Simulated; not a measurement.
# Structure of Al₂CoO₄

Al₂CoO₄, cubic, space group Fd3̄m (No. 227), with a = 8.084 Å. Cell and atoms were relaxed with PBEsol.

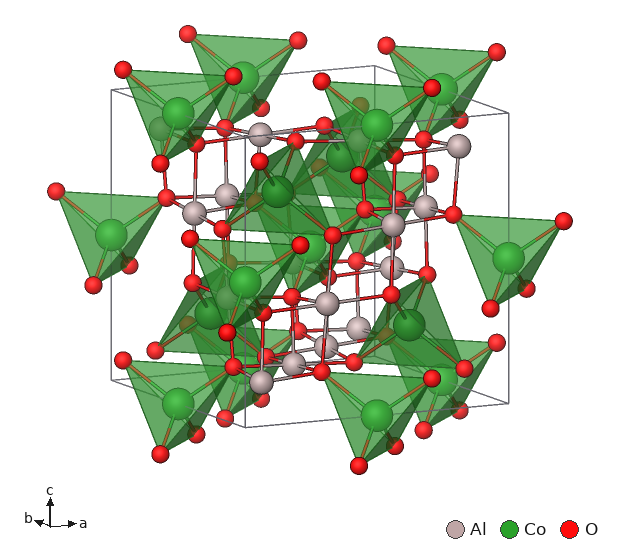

The Co atoms sit inside the shaded polyhedra. The frame is the conventional cell. Atoms beyond the cell are drawn where they complete the neighbours of those inside.

Around each Al lie six O, at the corners of a distorted octahedron, 1.92 Å away. Around each Co lie four O, at the corners of a regular tetrahedron, 1.94 Å away. The AlO₆ octahedra share edges with one another. No two CoO₄ tetrahedra have an atom in common. Each O is bound to three Al and one Co. Taken together, the bonds run through the whole crystal in three dimensions.

With 8 formula units in a cell of 528.2 Å³ the density is 4.45 g/cm³.

Cost of the run (cell relaxation, PBEsol, spin-polarised, Al2CoO4, 14 atoms, k-mesh 4×4×4, cutoff 420 eV): 8.7 s of wall time on 8 threads of Arm Neoverse V2, shared host.
